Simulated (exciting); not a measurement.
# The O K edge of BAsO₄, electron and core hole interacting

BAsO₄ (space group I4̄, No. 82), a = 4.458 Å and c = 6.796 Å. The absorbing O atom has one B at 1.49 Å and one As at 1.66 Å as nearest neighbours. The O K edge comes from the Bethe–Salpeter equation on LDA bands in exciting, an all-electron program, with 25 empty bands on 3 × 3 × 4 k-points and a Lorentzian half width of 0.45 eV. The curves differ in how much of the interaction between the excited electron and the core hole they keep.

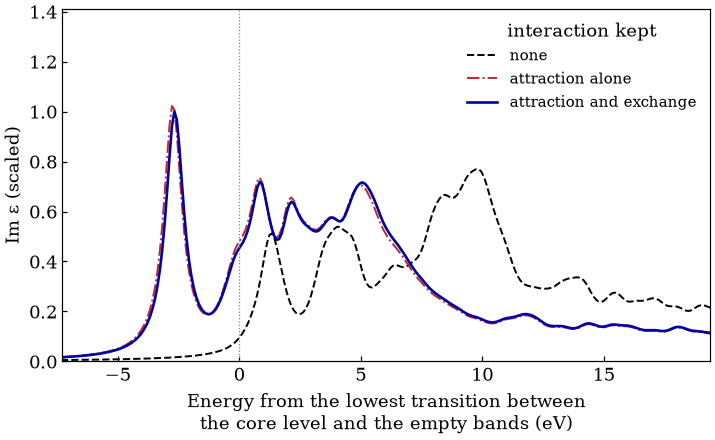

In the range drawn the curve without any interaction is highest at 9.8 eV, the one with the full interaction at −2.7 eV. Of the absorption drawn, the part below 3 eV rises from 13 to 44 %: the attraction between the electron and the hole moves weight down. The maximum at −2.7 eV lies under the onset: there the electron is bound to the core hole. On 36 k-points such energies aren't converged. Small wiggles at higher energy come partly from the coarse mesh. The computed onset is no measured edge energy, so only energy differences are shown.

Measured cost of this study's runs, whether or not they are used above (exciting, LDA, LAPW, BAsO4, 6 atoms), on shared hosts:

| run | k-mesh | empty bands | hardware | runs | wall time |
| --- | --- | --- | --- | --- | --- |
| SCF | 4×4×4 | – | 2 MPI ranks of Arm Neoverse V2 | 2 | 6.6 to 7.1 min each |
| core-level BSE | 3×3×4 | 25 | 2 MPI ranks of Arm Neoverse V2 | 1 | 24 min |
| independent-particle core spectrum, from stored matrix elements | 3×3×4 | 25 | 2 threads of Arm Neoverse V2 | 1 | 1.5 s |
| core-level BSE without exchange, from stored matrix elements | 3×3×4 | 25 | 2 threads of Arm Neoverse V2 | 1 | 7.5 s |

Each time is that of one step. Some steps read the files of earlier runs, which need not all be listed here.
